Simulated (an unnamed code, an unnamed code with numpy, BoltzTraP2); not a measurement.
## AlN: hole mobility, acoustic against temperature, fitted and tested on a withheld row

System: AlN, 2 Al and 2 N in the cell, space group P6_3/mmc. Cell as run: a = 3.276, b = 3.276, c = 4.102 Å, angles 90.0, 90.0, 120.0°, 4 atoms. From the study “AlN: polar coupling, polarons and model mobilities”.

Method: DFT LDA, scalar-relativistic, plane waves, PAW (unnamed code). Settings shared by all rows: cutoff 420 eV. The relaxation-time mobilities include in-scattering, computed again from the inputs after a first pass without it. The continuum model cannot tell whether a carrier traps itself on a few atoms, as holes do in many halides and oxides. Two models stand side by side: the polaron model dresses the carrier and counts polar modes alone, while the relaxation-time model keeps the bare mass and adds acoustic and impurity scattering, so their mobilities need not agree. Hellwarth's formula also reads low where kT is well under the phonon energy, by about 3kT/2ħω. These are closed-form models on parabolic, isotropic bands, good for trends.

Models at n = N_ionised = 1e16 cm^-3; no intervalley or optical deformation scattering.

Results; the value marked ? is withheld:

```csv
temperature (K),"hole mobility, acoustic (cm²/Vs)"
100,24000
150,13100
200,8480
300,?
400,3000
500,2150
700,1290
```

Fit the rows given and predict the hole mobility, acoustic at temperature = 300 K.

**Law.** Phonon-limited mobilities often follow a power of the temperature over a limited range, a straight line of ln μ against ln T. Only rows from 200 K up are used. In symbols, ln μ = c0 + c1 ln T, with hole mobility, acoustic in cm²/Vs.

**Fit.** Least squares on 4 rows: the means are 6.01388 for ln T and 7.97187 for ln μ; the sums about the means are Sxx = 0.841449 and Sxy = -1.26385. So c1 = Sxy/Sxx = -1.502 and c0 = 7.97187 − c1 × 6.01388 = 17.005.

```csv
temperature (K),ln T,ln μ,computed,fit,computed − fit
200,5.2983,9.0455,8480,8492.6,-12.6
400,5.9915,8.0064,3000,2998.2,1.8
500,6.2146,7.6732,2150,2144.5,5.5
700,6.5511,7.1624,1290,1293.7,-3.7
```

The exponent is c1 = -1.5, so μ goes as T^-1.5 over this range. This recovers the T^(−3/2) law that the deformation-potential formula has built in.

**Prediction.** At temperature = 300 K, ln T = 5.7038, the fit gives ln μ = 8.4379, so the law predicts 4618.8 cm²/Vs. The computed value is 4620 cm²/Vs, 1.2 above the prediction (under 0.1 % of it). The row lies between fitted rows, so this is an interpolation.

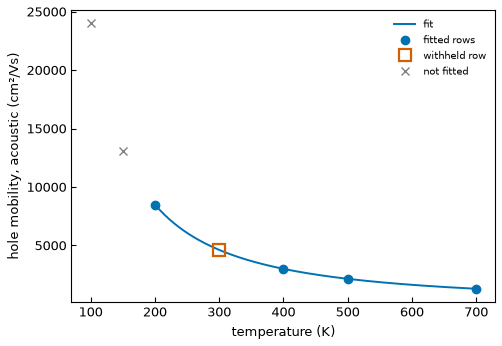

The rows, the fitted law and the withheld row.

Wall times in the study that this comes from, which may hold more runs than are used here (LDA, AlN, 4 atoms), all on 2 threads of Arm Neoverse V2, shared host:

| program | run | k-mesh | cutoff | dense mesh | runs | wall time |
| --- | --- | --- | --- | --- | --- | --- |
| unnamed code | SCF | 6×6×4 | 420 eV | – | 2 | 0.42 to 1.2 s each |
| unnamed code | cell relaxation | 9×9×6 | 420 eV | – | 3 | 1.4 to 4.7 s each |
| unnamed code | SCF, dense-mesh levels and bands, from a saved state | 9×9×6 | 420 eV | 24×24×14 | 1 | 4.9 s |
| unnamed code | SCF and states at listed k-points, from a saved state | 9×9×6 | 420 eV | – | 1 | 2.2 s |
| BoltzTraP2 | BoltzTraP2 interpolation and integration | – | – | 24×24×14 | 1 | 5.5 s |
| unnamed code | SCF and states at listed k-points | 6×6×4 | 420 eV | – | 4 | 0.6 to 0.62 s each |
| unnamed code | relaxation of atoms and states at listed k-points | 6×6×4 | 420 eV | – | 2 | 2.5 to 3 s each |
| unnamed code | DFPT phonons | 9×9×6 | 420 eV | – | 1 | 32 s |

[Launcher and loader lines and one remark on files are left out of these logs.]

[Logs are printed without paths, hosts, clocks, repeated set-up lines and the standing remarks that a program may print on its own settings, such as how far it seeks lower states.]

[Hosts, paths, dates, database ids (printed as entryN), source tags and the programs' standing remarks are cut or masked in the printed files.]
